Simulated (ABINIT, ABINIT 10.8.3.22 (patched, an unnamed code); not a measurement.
**A GW run on KZnF3 (Pm-3m) in ABINIT, with inputs changed**

What do changed inputs do to GW on KZnF3 (Pm-3m)?

Main program and level: ABINIT 10.8.3.22 (patched build); LDA and many-body steps on it, plane waves.

## (1) Starting point

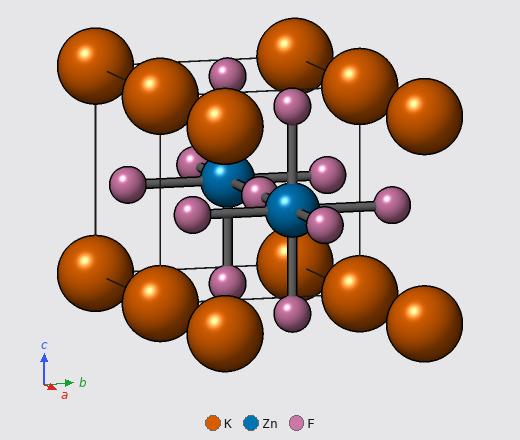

The cell as given, slightly off an axis (potassium orange, zinc blue, fluorine pink). 2×1×1 cells are drawn. Some periodic images of atoms are drawn too.

Structure file:

```cif
data_structure
_symmetry_space_group_name_H-M 'P 1'
_symmetry_Int_Tables_number 1
_cell_length_a 4.0500
_cell_length_b 4.0500
_cell_length_c 4.0500
_cell_angle_alpha 90.000
_cell_angle_beta 90.000
_cell_angle_gamma 90.000
_cell_volume 66.43
loop_
_atom_site_label
_atom_site_type_symbol
_atom_site_fract_x
_atom_site_fract_y
_atom_site_fract_z
_atom_site_occupancy
K1 K 0.00000 0.00000 0.00000 1
Zn2 Zn 0.50000 0.50000 0.50000 1
F3 F 0.50000 0.50000 0.00000 1
F4 F 0.00000 0.50000 0.50000 1
F5 F 0.50000 0.00000 0.50000 1
```

The cell and positions come from the Crystallography Open Database and are kept as given unless a step says otherwise.

## (2) Screening, 2×2×2 mesh, 69 bands, screening to 114.3 eV

This step: ABINIT 10.8.3.22 (patched build); RPA screening on LDA, plane waves, norm-conserving pseudopotentials.

The RPA dielectric matrix is built and inverted for each q.

Input file run.abi:

```
acell 3*1.0 Angstrom
rprim 
  4.050000000000 0.000000000000 0.000000000000
  0.000000000000 4.050000000000 0.000000000000
  0.000000000000 0.000000000000 4.050000000000
ntypat 3
znucl 19 30 9
natom 5
typat 1 2 3 3 3
xred 
  0.000000000000 0.000000000000 0.000000000000
  0.500000000000 0.500000000000 0.500000000000
  0.500000000000 0.500000000000 0.000000000000
  0.000000000000 0.500000000000 0.500000000000
  0.500000000000 0.000000000000 0.500000000000
pp_dirpath "pseudos"
pseudos "K.upf, Zn.upf, F.upf"
ecut 36
ngkpt 2 2 2
nshiftk 1
shiftk 0 0 0
kptopt 1
chksymbreak 0
istwfk *1
occopt 1
irdwfk 1
optdriver 3
nband 69
ecuteps 4.2
inclvkb 2
awtr 1
symchi 1
indata_prefix "in"
outdata_prefix "out"
tmpdata_prefix "tmp"
```

Run with:

```bash
abinit run.abi > log
```

The log of the run:

```text
.Version 10.8.3.22 of ABINIT. v10.8.2 released Aug 2026.

 Symmetries : space group Pm -3 m (#221); Bravais cP (primitive cubic)
[... echo of the input left out ...]
== DATASET  1 ==================================================================
-   mpi_nproc: 1, omp_nthreads: -1 (-1 if OMP is not activated)

--- !DatasetInfo
iteration_state: {dtset: 1, }
dimensions: {natom: 5, nkpt: 4, mband: 69, nsppol: 1, nspinor: 1, nspden: 1, mpw: 4680, }
cutoff_energies: {ecut:  36.0, pawecutdg:  -1.0, }
electrons: {nelect:   5.00000000E+01, charge:   0.00000000E+00, occopt:   1.00000000E+00, tsmear:   1.00000000E-02, }

 SCREENING: Calculation of the susceptibility and dielectric matrices

 Based on a program developped by R.W. Godby, V. Olevano, G. Onida, and L. Reining.
 Incorporated in ABINIT by V. Olevano, G.-M. Rignanese, and M. Torrent.
.Using double precision arithmetic ; gwpc =  8

[... cell and pseudopotentials left out ...]
--------------------------------------------------------------------------------

 ==== K-mesh for the wavefunctions ====
 Number of points in the irreducible wedge :     4
[... list of points left out ...]
 Together with 48 symmetry operations and time-reversal symmetry
 yields     8 points in the full Brillouin Zone.

 ==== Q-mesh for the screening function ====
 Number of points in the irreducible wedge :     4
[... list of points left out ...]
 Together with 48 symmetry operations and time-reversal symmetry
 yields     8 points in the full Brillouin Zone.

 setmesh: FFT mesh size selected  =    27x   27x   27
          total number of points  =        19683

 vcoul_init : cutoff-mode = AUXILIARY_FUNCTION
 q-points for optical limit:   1
     1)      0.000010    0.000020    0.000030

- screening: taking advantage of time-reversal symmetry
- Maximum band index for partially occupied states nbvw = 25
- Remaining bands to be divided among processors   nbcw = 44
- Number of bands treated by each node ~44

 Number of electrons calculated from density =   50.0000; Expected =   50.0000
 average of density, n =  0.111534
 r_s =    1.2887
 omega_plasma =   32.2151 [eV]

 calculating chi0 at frequencies [eV] :
  1    0.000000E+00    0.000000E+00
  2    0.000000E+00    3.221512E+01

--------------------------------------------------------------------------------
  q-point number  1        q = ( 0.000000, 0.000000, 0.000000) [r.l.u.]
--------------------------------------------------------------------------------
[... chi0 elements left out ...]
 For q-point:  0.000010 0.000020 0.000030
  dielectric constant =   2.3991
  dielectric constant without local fields =   2.5319

  Average fulfillment of the sum rule on Im[epsilon] for q-point    1 :     26.73  [%]
[... wings left out ...]
  q-point number  2        q = ( 0.500000, 0.000000, 0.000000) [r.l.u.]
--------------------------------------------------------------------------------
[... chi0 elements left out ...]
  Average fulfillment of the sum rule on Im[epsilon] for q-point    2 :     33.20  [%]

 [... 2 further q-points ...]
```

Wall time 22 s (1 MPI rank of Arm Neoverse V1, shared host); peak memory 0.24 GiB.

Numbers from this step:

```yaml
eps_infinity_with_local_fields_on_this_mesh_along_the_program_s_q_direction: 2.399
the_same_without_local_fields: 2.532
plasma_frequency: 32.22 eV
plane_waves_in_the_screening_matrix: 179
```

Local fields lower ε∞ by 5 %. On a Γ-centred mesh this coarse the value itself is usually too large, while a short band sum pulls it down.

## (3) Base

The self-energy is evaluated for the states that the input lists, and the levels follow from it, in one-shot runs by the linearised quasiparticle equation.

This step: G0W0 on LDA, plane waves, norm-conserving pseudopotentials.

Edit run.abi of step 2 so:

```diff
@@ -26,8 +26,17 @@
 irdwfk 1
-optdriver 3
+optdriver 4
 nband 69
+gwcalctyp 0
+ecutsigx 36
+symsigma 1
+nkptgw 2
+kptgw 
+  0.5000000000 0.5000000000 0.5000000000
+  0.0000000000 0.0000000000 0.0000000000
+bdgw 
+  24 28
+  23 28
 ecuteps 4.2
-inclvkb 2
-awtr 1
-symchi 1
+irdscr 1
+ppmodel 1
 indata_prefix "in"
```

Run with:

```bash
abinit run.abi > log
```

The log of the run:

```text
.Version 10.8.3.22 of ABINIT. v10.8.2 released Aug 2026.

 Symmetries : space group Pm -3 m (#221); Bravais cP (primitive cubic)
[... echo of the input left out ...]
== DATASET  1 ==================================================================
-   mpi_nproc: 1, omp_nthreads: -1 (-1 if OMP is not activated)

--- !DatasetInfo
iteration_state: {dtset: 1, }
dimensions: {natom: 5, nkpt: 4, mband: 69, nsppol: 1, nspinor: 1, nspden: 1, mpw: 4680, }
cutoff_energies: {ecut:  36.0, pawecutdg:  -1.0, }
electrons: {nelect:   5.00000000E+01, charge:   0.00000000E+00, occopt:   1.00000000E+00, tsmear:   1.00000000E-02, }

 SIGMA: Calculation of the GW corrections

 Based on a program developped by R.W. Godby, V. Olevano, G. Onida, and L. Reining.
 Incorporated in ABINIT by V. Olevano, G.-M. Rignanese, and M. Torrent.
.Using double precision arithmetic ; gwpc =  8

[... cell and pseudopotentials left out ...]
--------------------------------------------------------------------------------

 ==== K-mesh for the wavefunctions ====
 Number of points in the irreducible wedge :     4
[... list of points left out ...]
 Together with 48 symmetry operations and time-reversal symmetry
 yields     8 points in the full Brillouin Zone.

 ==== Q-mesh for screening function ====
 Number of points in the irreducible wedge :     4
[... list of points left out ...]
 Together with 48 symmetry operations and time-reversal symmetry
 yields     8 points in the full Brillouin Zone.

 vcoul_init : cutoff-mode = AUXILIARY_FUNCTION
 q-points for optical limit:   1
     1)      0.000010    0.000020    0.000030
 setmesh: FFT mesh size selected  =    45x   45x   45
          total number of points  =        91125

 Number of electrons calculated from density =   50.0000; Expected =   50.0000
 average of density, n =  0.111534
 r_s =    1.2887
 omega_plasma =   32.2151 [eV]

 === KS Band Gaps ===
  >>>> For spin  1
   Minimum direct gap =   5.4333 [eV], located at k-point      :   0.0000  0.0000  0.0000
   Fundamental gap    =   3.7358 [eV], Top of valence bands at :   0.5000  0.5000  0.5000
                                       Bottom of conduction at :   0.0000  0.0000  0.0000
 SIGMA fundamental parameters:
 PLASMON POLE MODEL  1
 number of plane-waves for SigmaX                 4625
 number of plane-waves for SigmaC and W            179
 number of plane-waves for wavefunctions          4625
 number of bands                                    69
 number of independent spin polarizations            1
 number of spinorial components                      1
 number of k-points in IBZ                           4
 number of q-points in IBZ                           4
 number of symmetry operations                      48
 number of k-points in BZ                            8
 number of q-points in BZ                            8
 number of frequencies for dSigma/dE                 9
 frequency step for dSigma/dE [eV]                0.25
 number of omega for Sigma on real axis              0
 max omega for Sigma on real axis  [eV]           0.00
 zcut for avoiding poles [eV]                     0.10

 EPSILON^-1 parameters (SCR file):
 dimension of the eps^-1 matrix on file            179
 dimension of the eps^-1 matrix used               179
 number of plane-waves for wavefunctions          4625
 number of bands                                    69
 number of q-points in IBZ                           4
 number of frequencies                               2
 number of real frequencies                          1
 number of imag frequencies                          1

 matrix elements of self-energy operator (all in [eV])

 Perturbative Calculation

--- !SelfEnergy_ee
iteration_state: {dtset: 1, }
kpoint     : [   0.500,    0.500,    0.500, ]
spin       : 1
KS_gap     :    8.371
QP_gap     :   12.875
Delta_QP_KS:    4.504
data: !SigmaeeData |
     Band     E0 <VxcDFT>   SigX SigC(E0)      Z dSigC/dE  Sig(E)    E-E0       E
       24   1.578 -28.882 -36.326   5.287   0.820  -0.220 -30.650  -1.769  -0.191
       25   1.578 -28.882 -36.326   5.287   0.820  -0.220 -30.650  -1.769  -0.191
       26   9.949 -11.845  -5.795  -2.951   0.883  -0.133  -9.109   2.736  12.684
       27   9.949 -11.845  -5.795  -2.951   0.883  -0.133  -9.109   2.736  12.684
       28   9.949 -11.845  -5.795  -2.951   0.883  -0.133  -9.109   2.736  12.684

--- !SelfEnergy_ee
iteration_state: {dtset: 1, }
kpoint     : [   0.000,    0.000,    0.000, ]
spin       : 1
KS_gap     :    5.433
QP_gap     :    9.417
Delta_QP_KS:    3.984
data: !SigmaeeData |
     Band     E0 <VxcDFT>   SigX SigC(E0)      Z dSigC/dE  Sig(E)    E-E0       E
       23  -0.120 -22.302 -29.749   5.451   0.804  -0.244 -23.907  -1.605  -1.724
       24  -0.120 -22.302 -29.749   5.451   0.804  -0.244 -23.907  -1.605  -1.724
       25  -0.120 -22.302 -29.749   5.451   0.804  -0.244 -23.907  -1.605  -1.724
       26   5.314 -13.917  -8.336  -2.861   0.874  -0.144 -11.538   2.379   7.692
       27  10.205 -10.303  -4.442  -2.822   0.892  -0.121  -7.593   2.710  12.915
       28  10.205 -10.303  -4.442  -2.822   0.892  -0.121  -7.593   2.710  12.915

== END DATASET(S) ==============================================================
================================================================================

 -outvars: echo values of variables after computation  --------
           etotal      0.0000000000E+00
            nband          69
             nkpt           4
          spgroup         221
 [... the other variables as echoed above ...]

 Calculation completed.
```

The job ended after 9.9 s (1 MPI rank; peak memory 0.28 GiB).

Numbers from this step:

```yaml
g0w0_gap_on_the_points_computed: 7.883 eV
starting_gap_on_the_mesh: 3.736 eV
k_of_the_valence_top: 0.5, 0.5, 0.5
k_of_the_conduction_bottom: 0, 0, 0
z_at_the_valence_top: 0.82
z_at_the_conduction_bottom: 0.874
least_direct_g0w0_gap_on_the_computed_points: 9.416 eV
```

The gap on the mesh goes from 3.74 eV to 7.88 eV, a correction of +4.15 eV.

(Part 1 of 2 ends here.)

[Paths, hosts, dates, memory and timing lines, banners, echoed tables and standing remarks are left out of the program output.]

[Logs are printed without paths, hosts, clocks, repeated set-up lines and the standing remarks that a program may print on its own settings, such as how far it seeks lower states.]

[Runs of the session that timed out or met a known fault of the program may be left out.]

[Hosts, paths, dates, database ids (printed as entryN), source tags and the programs' standing remarks are cut or masked in the printed files.]

[G0W0 gaps are taken among the corrected bands and points alone; a level outside them can change the order at an edge.]

[Where the unnamed code stands beside ABINIT at settings called matched, ABINIT's density can come from a denser mesh and the files from another edition; pairs whose starting gaps differed by over 0.03 eV were left out, so agreement reads better than it is.]
